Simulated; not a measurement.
# NaTa4F: from a guess to a relaxed structure, part 2 of 3

Where does this trial cell of NaTa4F go when cell and atoms are let free?

DFT PBE, scalar-relativistic, plane waves, PAW.

## 4. Coarse relaxation

File input.yaml:

```yaml
crystal:
  lattice:
    - [4.01273528, 0.0, 0.0]
    - [0.0, 4.01273528, 0.0]
    - [0.0, 0.0, 5.79228507]
  atoms:
    - { symbol: Na, position: [0.0, 0.0, 0.5] }
    - { symbol: Ta, position: [0.5, 0.0, 0.26573801] }
    - { symbol: Ta, position: [0.5, 0.0, 0.73426199] }
    - { symbol: Ta, position: [0.0, 0.5, 0.73426199] }
    - { symbol: Ta, position: [0.0, 0.5, 0.26573801] }
    - { symbol: F, position: [0.5, 0.5, 0.0] }
basis:
  ecutwfc: 420
kpoints:
  mp_grid: { grid: [4, 4, 4] }
hamiltonian:
  xc: pbe
scf:
  occupations: { method: gaussian, width: 0.1 }
  lower_state_search: "off"
output:
  forces: true
  stress: true
  eigenvalues: true
relax:
  adjacent_minimum: "off"
  f_tol: 0.04
  max_steps: 70
  cell: { stress_tol: 0.4 }
```

Run with:

```bash
> dft run input.yaml --threads 1 --pin off --max-ram 2560MiB --backend cpu --events-out ev --progress --plain --runs-dir out
```

The log of the run:

```text
Warning: RAYON_NUM_THREADS=1 ignored (pool sized by the plan → 1); use --threads N
Engine: dft, aarch64-unknown-linux-gnu
Pseudopotentials: kind: paw
Pseudopotential: Na, paw, valence charge 9, recommended cutoff 420 eV (normal), Na.paw
Pseudopotential: Ta, paw, valence charge 13, recommended cutoff 420 eV (normal), Ta.paw
Pseudopotential: F, paw, valence charge 7, recommended cutoff 420 eV (normal), F.paw
Functional definition: PBE
  parameter kappa = 0.804
  parameter beta = 0.06672455060314922
  exchange = pbe_x(kappa = kappa, mu = beta*pi^2/3)
  correlation = pbe_c(beta = beta)
Crystal: 6 atoms, lattice volume = 93.268 Å³
Basis set: ecut = 420 eV, 1835 PW (Γ), exchange–correlation on 54×54×80 points (8 copies of the dense FFT grid, shifted against one another)
Bands: 41, of which v1, the nominal top of the filled ones, is band 34 counted from 1 (33 counted from 0)
Symmetry: 16 space group operations
Space group: P4/mmm (ITA 123), of the structure as read, at distance tolerance 4.5e-5 Å
k-points: 18 of 64
Non-local potential: Na, projectors of the file, l = 0: 3, l = 1: 2, l = 2: 1
Non-local potential: Ta, projectors of the file, l = 0: 3, l = 1: 2, l = 2: 2, l = 3: 1
Non-local potential: F, projectors of the file, l = 0: 2, l = 1: 2, l = 2: 1
PAW form: soft (Blöchl's): semilocal exchange-correlation on the pseudo side does not see the compensation charge
PAW one-centre angular grid: Na, 110 points (default); XC on 64 Gauss nodes
PAW one-centre angular grid: Ta, 590 points (default); XC on 64 Gauss nodes
PAW one-centre angular grid: F, 110 points (default); XC on 64 Gauss nodes
Initial density: superposition of atomic densities (neutral atoms: chi_scale 0, normalization atom), corrected by the library's trained network
Initial wavefunctions: pseudopotential atomic-orbital guess
Functional: x = pbe(κ = 0.804, μ = 0.2195149727645171), c = pbe(β = 0.06672455060314922)
SCF iter   1: F=—  HF=-42010.756741 eV  |F-HF|=—  |Δ(HF+E_count)|=         —  Δρ=1.00e-2  dr2=1.06e-1  ethr=1.77e-3  ⟨swp⟩=5.2  Hψ=2837  notcnv=0
preconditioner: auto → Kerker (q_TF=auto, 2.588 Å⁻¹)  [metal: Δε(μ)=0.079 eV  Ē_g=5.118 eV  σ=0.100 eV  W_gap=0.40  n_scr=28 (ndim 8)  ℏωp=19.6 eV  f_vac=0.000  D(μ)=2.22/eV (n_scr^D=14)]
SCF iter   2: F=—  HF=-42010.741519 eV  |F-HF|=—  |Δ(HF+E_count)|=   1.52e-2  Δρ=5.91e-3  dr2=4.03e-2  ethr=1.56e-4  ⟨swp⟩=1.1  Hψ=883  notcnv=0  defer=1
SCF iter   3: F=—  HF=-42010.733946 eV  |F-HF|=—  |Δ(HF+E_count)|=   7.57e-3  Δρ=2.48e-3  dr2=6.59e-3  ethr=5.92e-5  ⟨swp⟩=2.0  Hψ=1005  notcnv=0  defer=1
SCF iter   4: F=—  HF=-42010.732669 eV  |F-HF|=—  |Δ(HF+E_count)|=   1.28e-3  Δρ=8.81e-4  dr2=6.08e-4  ethr=9.69e-6  ⟨swp⟩=2.0  Hψ=1015  notcnv=0  defer=1
SCF iter   5: F=—  HF=-42010.732534 eV  |F-HF|=—  |Δ(HF+E_count)|=   1.35e-4  Δρ=2.65e-4  dr2=8.96e-5  ethr=8.94e-7  ⟨swp⟩=2.0  Hψ=996  notcnv=0  defer=1
SCF iter   6: F=—  HF=-42010.732462 eV  |F-HF|=—  |Δ(HF+E_count)|=   7.20e-5  Δρ=7.34e-5  dr2=6.03e-6  ethr=1.32e-7  ⟨swp⟩=2.0  Hψ=1261  notcnv=0  defer=1
SCF iter   7: F=—  HF=-42010.732461 eV  |F-HF|=—  |Δ(HF+E_count)|=   9.58e-7  Δρ=1.69e-5  dr2=3.39e-7  ethr=8.86e-9  ⟨swp⟩=2.0  Hψ=1001  notcnv=0  defer=1
SCF iter   8: F=-42010.732461 eV  HF=-42010.732461 eV  |F-HF|=8.37e-9  |Δ(HF+E_count)|=   2.52e-8  Δρ=3.80e-6  dr2=2.05e-8  ethr=1.47e-10  ⟨swp⟩=8.2  Hψ=2723  notcnv=0
SCF 1 converged in 8 iterations: F = -42010.732461 eV  dr2 = 2.05e-8
relax step   1: F+E_penalty+E_count = -42010.73246131 eV  Δ(F+E_penalty+E_count) = +0.000e0 eV  max|allowed force component| = 2.249e0 eV/Å  Δτ_max = 0.0000 Å  P = +31.371 GPa  Ω = 93.268 Å³  (8 SCF iters, dr2 threshold 1.00e-7 eV, accepted)
Crystal: 6 atoms, lattice volume = 106.147 Å³
Basis set: ecut = 420 eV, 2073 PW (Γ), exchange–correlation on 54×54×80 points (8 copies of the dense FFT grid, shifted against one another)
Initial density: handed on by an earlier stage of this run
Initial wavefunctions: those handed on with the density
SCF iter   1: F=—  HF=-42013.779129 eV  |F-HF|=—  |Δ(HF+E_count)|=         —  Δρ=4.46e-2  dr2=7.42e0  ethr=3.10e-3  ⟨swp⟩=9.5  Hψ=3111  notcnv=0
preconditioner: auto → Kerker (q_TF=auto, 2.533 Å⁻¹)  [metal: Δε(μ)=0.039 eV  Ē_g=4.966 eV  σ=0.100 eV  W_gap=0.21  n_scr=28 (ndim 8)  ℏωp=18.4 eV  f_vac=0.000  D(μ)=3.98/eV (n_scr^D=36)]
SCF iter   2: F=—  HF=-42012.924072 eV  |F-HF|=—  |Δ(HF+E_count)|=   8.55e-1  Δρ=1.91e-2  dr2=2.16e0  ethr=3.10e-3  ⟨swp⟩=2.3  Hψ=1196  notcnv=0  defer=19
SCF iter   3: F=—  HF=-42012.554384 eV  |F-HF|=—  |Δ(HF+E_count)|=   3.70e-1  Δρ=5.87e-3  dr2=1.45e-1  ethr=3.10e-3  ⟨swp⟩=2.3  Hψ=982  notcnv=0  defer=19
SCF iter   4: F=—  HF=-42012.523230 eV  |F-HF|=—  |Δ(HF+E_count)|=   3.12e-2  Δρ=2.90e-3  dr2=1.49e-2  ethr=2.14e-4  ⟨swp⟩=2.1  Hψ=999  notcnv=0  defer=19
SCF iter   5: F=—  HF=-42012.519444 eV  |F-HF|=—  |Δ(HF+E_count)|=   3.79e-3  Δρ=7.31e-4  dr2=5.87e-4  ethr=2.19e-5  ⟨swp⟩=2.2  Hψ=1095  notcnv=0  defer=17
SCF iter   6: F=—  HF=-42012.519242 eV  |F-HF|=—  |Δ(HF+E_count)|=   2.03e-4  Δρ=1.71e-4  dr2=2.71e-5  ethr=8.64e-7  ⟨swp⟩=2.0  Hψ=1047  notcnv=0  defer=17
SCF iter   7: F=—  HF=-42012.519239 eV  |F-HF|=—  |Δ(HF+E_count)|=   2.83e-6  Δρ=4.68e-5  dr2=3.05e-6  ethr=3.98e-8  ⟨swp⟩=2.0  Hψ=1259  notcnv=0  defer=17
SCF iter   8: F=-42012.519238 eV  HF=-42012.519238 eV  |F-HF|=3.83e-7  |Δ(HF+E_count)|=   3.03e-7  Δρ=2.17e-5  dr2=4.55e-7  ethr=8.82e-10  ⟨swp⟩=10.2  Hψ=3342  notcnv=0
SCF 2 converged in 8 iterations: F = -42012.519238 eV  dr2 = 4.55e-7
relax step   2: F+E_penalty+E_count = -42012.51923808 eV  Δ(F+E_penalty+E_count) = -1.787e0 eV  max|allowed force component| = 7.057e-1 eV/Å  Δτ_max = 0.0676 Å  P = +6.293 GPa  Ω = 106.147 Å³  energy of the carried Pulay correction = -1.256e-2 eV  (8 SCF iters, dr2 threshold 6.00e-7 eV, accepted)
Crystal: 6 atoms, lattice volume = 108.974 Å³
Basis set: ecut = 420 eV, 2123 PW (Γ), exchange–correlation on 54×54×80 points (8 copies of the dense FFT grid, shifted against one another)
iter 1 solved again at ethr=1.93e-3 eV; its pass at ethr=3.10e-3 eV (dr2=1.31e0 eV) is discarded
SCF iter   1: F=—  HF=-42012.908669 eV  |F-HF|=—  |Δ(HF+E_count)|=         —  Δρ=1.82e-2  dr2=1.32e0  ethr=1.93e-3  ⟨swp⟩=1.0  Hψ=3565  notcnv=0
preconditioner: auto → Kerker (q_TF=auto, 2.522 Å⁻¹)  [metal: Δε(μ)=0.041 eV  Ē_g=4.549 eV  σ=0.100 eV  W_gap=0.22  n_scr=28 (ndim 8)  ℏωp=18.1 eV  f_vac=0.000  D(μ)=5.96/eV (n_scr^D=56)]
SCF iter   2: F=—  HF=-42012.768932 eV  |F-HF|=—  |Δ(HF+E_count)|=   1.40e-1  Δρ=8.62e-3  dr2=3.82e-1  ethr=1.93e-3  ⟨swp⟩=1.7  Hψ=806  notcnv=0
SCF iter   3: F=—  HF=-42012.710196 eV  |F-HF|=—  |Δ(HF+E_count)|=   5.87e-2  Δρ=2.27e-3  dr2=1.14e-2  ethr=5.62e-4  ⟨swp⟩=2.1  Hψ=1088  notcnv=0  defer=14
SCF iter   4: F=—  HF=-42012.708455 eV  |F-HF|=—  |Δ(HF+E_count)|=   1.74e-3  Δρ=1.13e-3  dr2=2.13e-3  ethr=1.67e-5  ⟨swp⟩=2.0  Hψ=938  notcnv=0  defer=14
SCF iter   5: F=—  HF=-42012.707841 eV  |F-HF|=—  |Δ(HF+E_count)|=   6.14e-4  Δρ=2.30e-4  dr2=3.95e-5  ethr=3.13e-6  ⟨swp⟩=2.0  Hψ=1030  notcnv=0  defer=14
SCF iter   6: F=—  HF=-42012.707691 eV  |F-HF|=—  |Δ(HF+E_count)|=   1.50e-4  Δρ=7.49e-5  dr2=6.26e-6  ethr=5.81e-8  ⟨swp⟩=2.2  Hψ=971  notcnv=0  defer=14
SCF iter   7: F=-42012.707692 eV  HF=-42012.707692 eV  |F-HF|=1.27e-7  |Δ(HF+E_count)|=   8.23e-7  Δρ=2.11e-5  dr2=4.02e-7  ethr=8.82e-10  ⟨swp⟩=7.0  Hψ=3491  notcnv=0
SCF 3 converged in 7 iterations: F = -42012.707692 eV  dr2 = 4.02e-7
relax step   3: F+E_penalty+E_count = -42012.70769173 eV  Δ(F+E_penalty+E_count) = -1.885e-1 eV  max|allowed force component| = 3.342e-1 eV/Å  Δτ_max = 0.0526 Å  P = +2.585 GPa  Ω = 108.974 Å³  energy of the carried Pulay correction = -1.511e-2 eV  (7 SCF iters, dr2 threshold 6.00e-7 eV, accepted)
[... from here on, the SCF cycles and remarks between the steps are left out ...]
relax step   4: F+E_penalty+E_count = -42012.79914531 eV  Δ(F+E_penalty+E_count) = -9.145e-2 eV  max|allowed force component| = 3.097e-1 eV/Å  Δτ_max = 0.0549 Å  P = +0.423 GPa  Ω = 111.402 Å³  energy of the carried Pulay correction = -1.724e-2 eV  (8 SCF iters, dr2 threshold 6.00e-7 eV, accepted)
relax step   5: F+E_penalty+E_count = -42013.02301185 eV  Δ(F+E_penalty+E_count) = -2.239e-1 eV  max|allowed force component| = 7.483e-1 eV/Å  Δτ_max = 0.1907 Å  P = +4.483 GPa  Ω = 114.137 Å³  energy of the carried Pulay correction = -1.958e-2 eV  (8 SCF iters, dr2 threshold 6.00e-7 eV, accepted)
relax step   6: F+E_penalty+E_count = -42013.42700684 eV  Δ(F+E_penalty+E_count) = -4.040e-1 eV  max|allowed force component| = 1.353e-1 eV/Å  Δτ_max = 0.0049 Å  P = +2.148 GPa  Ω = 115.742 Å³  energy of the carried Pulay correction = -2.092e-2 eV  (7 SCF iters, dr2 threshold 6.00e-7 eV, accepted)
relax step   7: F+E_penalty+E_count = -42013.81053595 eV  Δ(F+E_penalty+E_count) = -3.835e-1 eV  max|allowed force component| = 2.616e-1 eV/Å  Δτ_max = 0.0583 Å  P = +2.731 GPa  Ω = 117.364 Å³  energy of the carried Pulay correction = -2.226e-2 eV  (8 SCF iters, dr2 threshold 6.00e-7 eV, accepted)
relax step   8: F+E_penalty+E_count = -42014.10580474 eV  Δ(F+E_penalty+E_count) = -2.953e-1 eV  max|allowed force component| = 2.709e-1 eV/Å  Δτ_max = 0.0127 Å  P = +1.102 GPa  Ω = 118.475 Å³  energy of the carried Pulay correction = -2.317e-2 eV  (7 SCF iters, dr2 threshold 6.00e-7 eV, accepted)
relax step   9: F+E_penalty+E_count = -42014.24136501 eV  Δ(F+E_penalty+E_count) = -1.356e-1 eV  max|allowed force component| = 7.532e-2 eV/Å  Δτ_max = 0.0409 Å  P = -0.458 GPa  Ω = 121.214 Å³  energy of the carried Pulay correction = -2.536e-2 eV  (7 SCF iters, dr2 threshold 6.00e-7 eV, accepted)
relax step  10: F+E_penalty+E_count = -42014.24578430 eV  Δ(F+E_penalty+E_count) = -4.419e-3 eV  max|allowed force component| = 2.661e-2 eV/Å  Δτ_max = 0.0076 Å  P = +0.267 GPa  Ω = 120.747 Å³  energy of the carried Pulay correction = -2.499e-2 eV  (6 SCF iters, dr2 threshold 6.00e-7 eV, accepted)
relax step  11: F+E_penalty+E_count = -42014.72976471 eV  Δ(F+E_penalty+E_count) = -4.840e-1 eV  max|allowed force component| = 1.102e-2 eV/Å  Δτ_max = 0.0000 Å  P = +4.130 GPa  Ω = 120.747 Å³  stress off target by 9.30e0 GPa  SCF on the basis re-selected at this cell (its energy is not comparable with the rows above)  (8 SCF iters)
relax step  12: F+E_penalty+E_count = -42014.94034374 eV  Δ(F+E_penalty+E_count) = -2.106e-1 eV  max|allowed force component| = 1.300e-1 eV/Å  Δτ_max = 0.0275 Å  P = +2.002 GPa  Ω = 125.236 Å³  energy of the carried Pulay correction = -3.952e-3 eV  (6 SCF iters, dr2 threshold 6.00e-7 eV, accepted)
relax step  13: F+E_penalty+E_count = -42015.05741586 eV  Δ(F+E_penalty+E_count) = -1.171e-1 eV  max|allowed force component| = 1.685e-2 eV/Å  Δτ_max = 0.0354 Å  P = +0.890 GPa  Ω = 129.652 Å³  energy of the carried Pulay correction = -9.163e-3 eV  (6 SCF iters, dr2 threshold 6.00e-7 eV, accepted)
relax step  14: F+E_penalty+E_count = -42015.08937671 eV  Δ(F+E_penalty+E_count) = -3.196e-2 eV  max|allowed force component| = 2.522e-2 eV/Å  Δτ_max = 0.0275 Å  P = +0.343 GPa  Ω = 133.082 Å³  energy of the carried Pulay correction = -1.434e-2 eV  (6 SCF iters, dr2 threshold 6.00e-7 eV, accepted)
relax step  15: F+E_penalty+E_count = -42015.08883576 eV  Δ(F+E_penalty+E_count) = +5.409e-4 eV  max|allowed force component| = 1.650e-3 eV/Å  Δτ_max = 0.0024 Å  P = -0.011 GPa  Ω = 133.836 Å³  energy of the carried Pulay correction = -1.561e-2 eV  (5 SCF iters, dr2 threshold 5.05e-7 eV, accepted)
relax step  16: F+E_penalty+E_count = -42015.12287121 eV  Δ(F+E_penalty+E_count) = -3.404e-2 eV  max|allowed force component| = 3.553e-3 eV/Å  Δτ_max = 0.0000 Å  P = +0.178 GPa  Ω = 133.836 Å³  stress off target by 5.41e-1 GPa  SCF on the basis re-selected at this cell (its energy is not comparable with the rows above)  (6 SCF iters)
relax step  17: F+E_penalty+E_count = -42015.12431036 eV  Δ(F+E_penalty+E_count) = -1.439e-3 eV  max|allowed force component| = 7.242e-3 eV/Å  Δτ_max = 0.0069 Å  P = +0.075 GPa  Ω = 134.748 Å³  energy of the carried Pulay correction = -6.283e-4 eV  (5 SCF iters, dr2 threshold 6.00e-7 eV, accepted)
iter 1 solved again at ethr=1.86e-8 eV; its pass at ethr=3.10e-3 eV (dr2=1.26e-5 eV) is discarded
SCF iter   1: F=—  HF=-42015.124652 eV  |F-HF|=—  |Δ(HF+E_count)|=         —  Δρ=1.47e-4  dr2=1.17e-6  ethr=1.86e-8  ⟨swp⟩=4.2  Hψ=5342  notcnv=0
preconditioner: auto → LDOS  [insulator: Δε(μ)=0.105 eV  Ē_g=4.772 eV  σ=0.100 eV  W_gap=0.54  n_scr=38 (ndim 8)  ℏωp=16.3 eV  f_vac=0.084  D(μ)=3.08/eV (n_scr^D=16)  ε∞_Penn≈12.7  β→1.0]
SCF iter   2: F=—  HF=-42015.124980 eV  |F-HF|=—  |Δ(HF+E_count)|=   3.28e-4  Δρ=8.49e-6  dr2=1.19e-7  ethr=1.73e-9  ⟨swp⟩=2.2  Hψ=1051  notcnv=0
SCF iter   3: F=—  HF=-42015.124980 eV  |F-HF|=—  |Δ(HF+E_count)|=   3.07e-8  Δρ=3.25e-6  dr2=8.16e-9  ethr=1.74e-10  ⟨swp⟩=2.0  Hψ=1282  notcnv=0
SCF iter   4: F=-42015.124980 eV  HF=-42015.124980 eV  |F-HF|=4.29e-10  |Δ(HF+E_count)|=   4.26e-9  Δρ=9.83e-7  dr2=9.62e-10  ethr=5.65e-12  ⟨swp⟩=7.2  Hψ=3013  notcnv=0
SCF 18 converged in 4 iterations: F = -42015.124980 eV  dr2 = 9.62e-10
relax step  18: F+E_penalty+E_count = -42015.12498041 eV  Δ(F+E_penalty+E_count) = -6.700e-4 eV  max|allowed force component| = 7.101e-3 eV/Å  Δτ_max = 0.0000 Å  P = +0.078 GPa  Ω = 134.748 Å³  stress off target by 1.31e-1 GPa  SCF on the basis re-selected at this cell (its energy is not comparable with the rows above)  (4 SCF iters)
basis re-selected at this cell: Δ(F+E_penalty+E_count) = -6.700e-4 eV, ΔP = +0.003 GPa vs the last step (what re-selecting the basis moved, of the pressure what is left beyond the Pulay correction that the steps carried, after the strain that the cell walked since its last selection, with what the two solves' SCF thresholds leave and, on support functions, any second-order correction that the steps lacked; it is no measure of the basis error at this ecutwfc). This SCF's stress stands 1.31e-1 GPa from its target on what of the cell is left free (relax.cell.stress_tol is 4.00e-1 GPa) and its largest allowed force component is 7.10e-3 eV/Å (relax.f_tol is 4.00e-2 eV/Å): within both
SCF converged after 4 iterations
Free energy (F): -42015.124980 eV
Harris-Foulkes:  -42015.124980 eV  (|F-HF|=4.29e-10)
Internal energy: -42015.109562 eV  (E = F + TS)
E sigma→0 (E₀):  -42015.117271 eV
Entropy (-TS):   -0.015419 eV (-2.570 meV/atom)
Fermi energy:    10.640090 eV
--- Per-component energies (eV) ---
  E_band       = -1035.788613
  E_kinetic    = 1784.256491
  E_local      = -7331.786500  (includes V_loc(G=0)·N_el)
  E_nonlocal   = 251.037255
  E_hartree    = 2887.261030
  E_xc         = -985.321380
  E_vxc        = -959.100874  (∫ρ·V_xc dr)
  E_paw        = -34048.631054  (= ΣΔE_a)
  E_vpaw       = -554.719989  (= ΣTr[D̂ρ^β])
  E_aug_tail   = 0.002705  (compensation charges beyond the density's cutoff)
  E_ewald      = -4571.928108
  E_smearing   = -0.015419  (= −TS)
  E_closure    = 0.000000  (closes the sum)
  Σ components = -42015.124980   (vs F -42015.124980, Δ=0.00e0)
--- Forces (eV/Å), atoms counted from 1 ---
  atom   1  Na     0.00000000    -0.00000000     0.00000000
  atom   2  Ta     0.00000000     0.00000000     0.00710101
  atom   3  Ta     0.00000000     0.00000000    -0.00710101
  atom   4  Ta    -0.00000000     0.00000000    -0.00710101
  atom   5  Ta     0.00000000     0.00000000     0.00710101
  atom   6  F     -0.00000000     0.00000000     0.00000000
  max |Σ_I F_I| component: 2.52e-29 eV/Å
--- Stress (GPa, compression-positive) ---
        0.051228       0.000000       0.000000
        0.000000       0.051228       0.000000
        0.000000       0.000000       0.131479
  P = ⅓ Tr σ = 0.0780 GPa (0.780 kbar)
--- Band table (eV; the first three rows and the last of 18) ---
  k-point 0: bands = ["-57.3302", "-57.2946", "-57.2070", "-57.1732", "-41.2895", "-24.2630", "-24.2630", "-24.1914", "-24.1914", "-24.1111", "-23.8434", "-23.5517", "-23.4381", "-23.4381", "-23.3889", "-23.3889", "-23.3674", "-16.2168", "-13.2208", "-13.2208", "-13.1887", "0.9712", "1.6470", "1.6470", "4.6784", "6.3413", "7.5262", "7.8149", "8.3454", "8.3987", "9.2981", "10.2467", "10.2467", "10.2654", "10.3344", "11.0043", "11.3365", "11.3365", "13.5554", "13.5554", "14.7962"]
  k-point 1: bands = ["-57.3301", "-57.2946", "-57.2070", "-57.1732", "-41.2895", "-24.2630", "-24.2630", "-24.1914", "-24.1914", "-24.1111", "-23.8433", "-23.5517", "-23.4381", "-23.4381", "-23.3889", "-23.3889", "-23.3674", "-16.2168", "-13.2208", "-13.2208", "-13.1887", "0.9700", "1.6470", "1.6470", "4.7282", "6.2488", "7.5413", "7.8153", "8.3449", "8.5125", "9.1582", "10.0291", "10.2577", "10.2577", "10.3664", "11.3099", "11.3099", "11.3879", "13.5664", "13.5664", "14.5932"]
  k-point 2: bands = ["-57.3301", "-57.2946", "-57.2070", "-57.1732", "-41.2895", "-24.2630", "-24.2630", "-24.1914", "-24.1914", "-24.1111", "-23.8433", "-23.5517", "-23.4381", "-23.4381", "-23.3889", "-23.3889", "-23.3675", "-16.2168", "-13.2208", "-13.2208", "-13.1887", "0.9690", "1.6471", "1.6471", "4.7833", "6.1536", "7.5545", "7.8156", "8.3445", "8.7525", "8.8774", "9.9114", "10.2691", "10.2691", "10.3999", "11.2833", "11.2833", "11.6741", "13.5770", "13.5770", "14.3561"]
  k-point 17: bands = ["-57.2678", "-57.2678", "-57.2332", "-57.2332", "-41.2890", "-24.5299", "-24.3875", "-24.2984", "-24.2295", "-23.9568", "-23.9568", "-23.4558", "-23.4558", "-23.4284", "-23.3816", "-23.2908", "-23.2466", "-16.1121", "-13.2295", "-13.2295", "-13.1868", "1.4417", "1.4417", "1.9245", "7.3338", "8.1982", "8.1982", "8.4441", "8.4441", "9.0272", "9.5463", "9.8056", "9.9589", "9.9589", "10.9757", "12.0447", "12.0447", "12.7336", "12.7336", "12.9522", "12.9522"]
--- Relaxed structure (15 steps of the walk, 15 accepted, 3 SCFs on fresh bases) ---
  F+E_penalty+E_count = -42015.12498041 eV   max|allowed force component| = 7.101e-3 eV/Å   (the final SCF, on the basis selected at the relaxed cell)
  cell:  # Å, volume = 134.7483 Å³
    - [3.9824086487110013, 2.3857890931459832e-33, 0.0]
    - [2.3857890931459832e-33, 3.9824086487110013, 0.0]
    - [0.0, 0.0, 8.496332723664056]
  atoms:
    - { symbol: Na, position: [4.8146065105581525e-33, 1.5937401741776852e-34, 0.49999999999999994] }
    - { symbol: Ta, position: [0.5000000000000001, 1.6602377622360388e-34, 0.16390145996982208] }
    - { symbol: Ta, position: [0.5000000000000001, 1.0603240592197354e-34, 0.8360985400301777] }
    - { symbol: Ta, position: [-2.5984567239120592e-33, 0.5000000000000001, 0.8360985400301777] }
    - { symbol: Ta, position: [-2.658404153076206e-33, 0.5000000000000001, 0.16390145996982206] }
    - { symbol: F, position: [0.5000000000000001, 0.5000000000000001, -3.9931816315728093e-19] }
```

Wall time 85 s (1 thread of Arm Neoverse V2, shared host); peak memory 0.41 GiB.

The steps of the relaxation:

| step | E - E(step 1) (eV/cell) | largest force component (eV/Å) | pressure (GPa) | volume (Å³) |
| --- | --- | --- | --- | --- |
| 1 | 0.0000 | 2.2493 | 31.37 | 93.27 |
| 2 | -1.7868 | 0.7057 | 6.29 | 106.15 |
| 3 | -1.9752 | 0.3342 | 2.58 | 108.97 |
| 4 | -2.0667 | 0.3097 | 0.42 | 111.40 |
| 5 | -2.2906 | 0.7483 | 4.48 | 114.14 |
| 6 | -2.6945 | 0.1353 | 2.15 | 115.74 |
| 7 | -3.0781 | 0.2616 | 2.73 | 117.36 |
| 8 | -3.3733 | 0.2709 | 1.10 | 118.47 |
| 9 | -3.5089 | 0.0753 | -0.46 | 121.21 |
| 10 | -3.5133 | 0.0266 | 0.27 | 120.75 |
| 11 | -3.9973 | 0.0110 | 4.13 | 120.75 |
| 12 | -4.2079 | 0.1300 | 2.00 | 125.24 |
| 13 | -4.3250 | 0.0168 | 0.89 | 129.65 |
| 14 | -4.3569 | 0.0252 | 0.34 | 133.08 |
| 15 | -4.3564 | 0.0016 | -0.01 | 133.84 |
| 16 | -4.3904 | 0.0036 | 0.18 | 133.84 |
| 17 | -4.3918 | 0.0072 | 0.08 | 134.75 |
| 18 | -4.3925 | 0.0071 | 0.08 | 134.75 |

Step 1 is the start. Steps 11, 16, 18 each repeat the geometry before them on a plane-wave basis chosen anew, so the energy can jump there without any move.

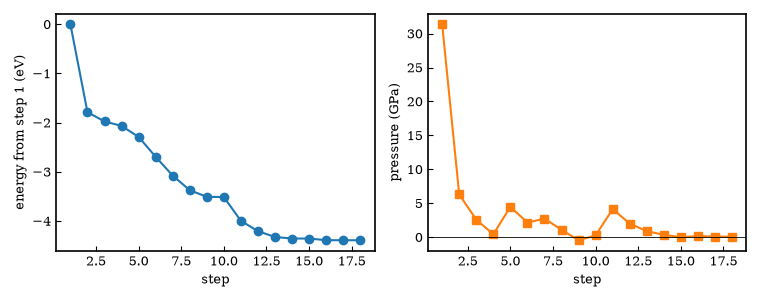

Energy and pressure along the relaxation.

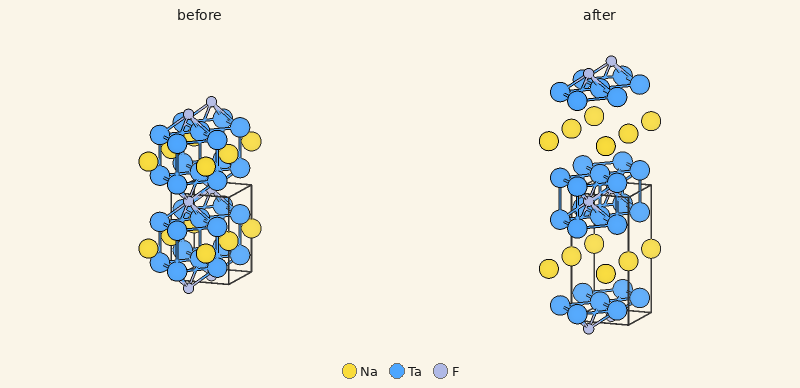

Before and after, at one scale.

|  | before | after | change |
| --- | --- | --- | --- |
| a (Å) | 4.013 | 3.982 | -0.8 % |
| b (Å) | 4.013 | 3.982 | -0.8 % |
| c (Å) | 5.792 | 8.496 | +46.7 % |
| volume (Å³/atom) | 15.54 | 22.46 | +44.5 % |
| shortest distance (Å) | 2.422 | 2.430 | +0.3 % |
| space group (0.01 Å) | P4/mmm | P4/mmm | same |

Forces and stress were held to the start's 16 operations: a distortion of lower symmetry was not tested.

(Part 2 of 3 ends here.)
